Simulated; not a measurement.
## Electronic structure of C in real space

```
CELL_PARAMETERS angstrom
3.57169 0.00000 0.00000
0.00000 3.57169 0.00000
0.00000 0.00000 3.57169
ATOMIC_POSITIONS crystal
C 0.00000 0.00000 0.00000
C 0.50000 0.50000 0.00000
C 0.50000 0.00000 0.50000
C 0.00000 0.50000 0.50000
C 0.25000 0.25000 0.25000
C 0.75000 0.75000 0.25000
C 0.75000 0.25000 0.75000
C 0.25000 0.75000 0.75000
```

Space group Fd-3m; PAW files of the earlier set (soft_1).

The calculation used DFT PBE, scalar-relativistic, plane waves, PAW.

The density is the valence pseudo-density of a PAW calculation; it isn't the true density close to the nuclei.

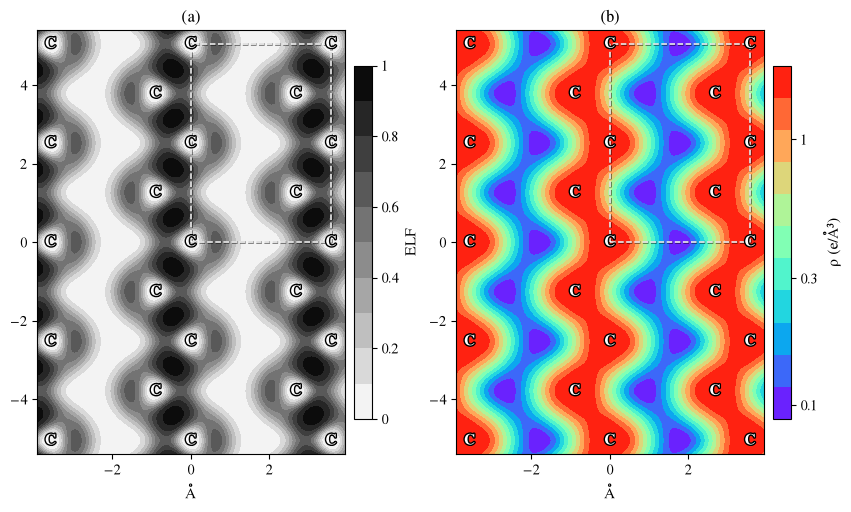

Figure 1. (a) ELF; (b) valence charge density (pseudo) on the (011) plane of the conventional cell.

Q: Describe what can be read from this map.

A: Atoms in the plane: C.
C–C (1.55 Å): ρ is about 1.6 e/Å³ halfway; the ELF peaks at about 0.95 between the atoms (a covalent bond).
Between the atoms the lowest density in this plane is 0.09 e/Å³.

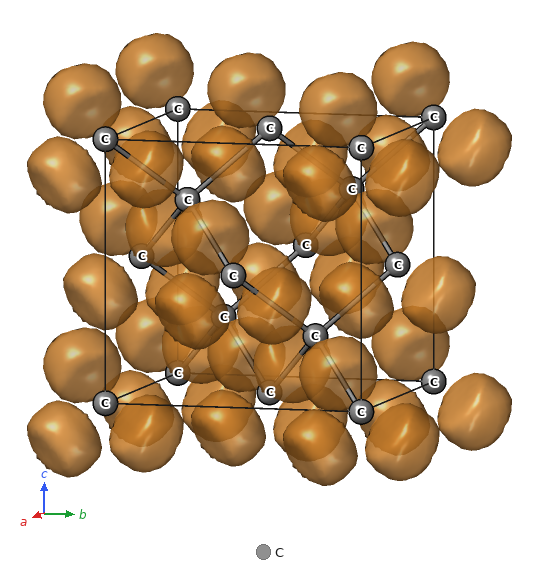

Figure 2. Isosurface of the electron localisation function at 0.7 (orange), seen slightly off an axis. Only the valence region is drawn (cores and ρ < 0.01 e/Å³ removed). Sticks mark near contacts.

Q: Describe the localisation domains.

A: At this value the surface marks out 16 regions between bonded C–C atoms (shared pairs), counted in one cell of 8 atoms. Any copies at cell faces, edges or corners count once.

Q: Does the calculation give a band gap?

A: It is gapped, with a Kohn–Sham gap of 4.2 eV on the k-point mesh, an upper bound to the gap of this method.

Timing: the PBE single point behind this (2 atoms in its input) took 0.99 s of wall time on one thread of Arm Neoverse V1, with a peak memory of 0.24 GiB. The command was `dft run input.yaml --threads 1 --pin off --max-ram 2048MiB --backend cpu --events-out ev --progress --plain --runs-dir out`. The host was shared, and the program was a development build.
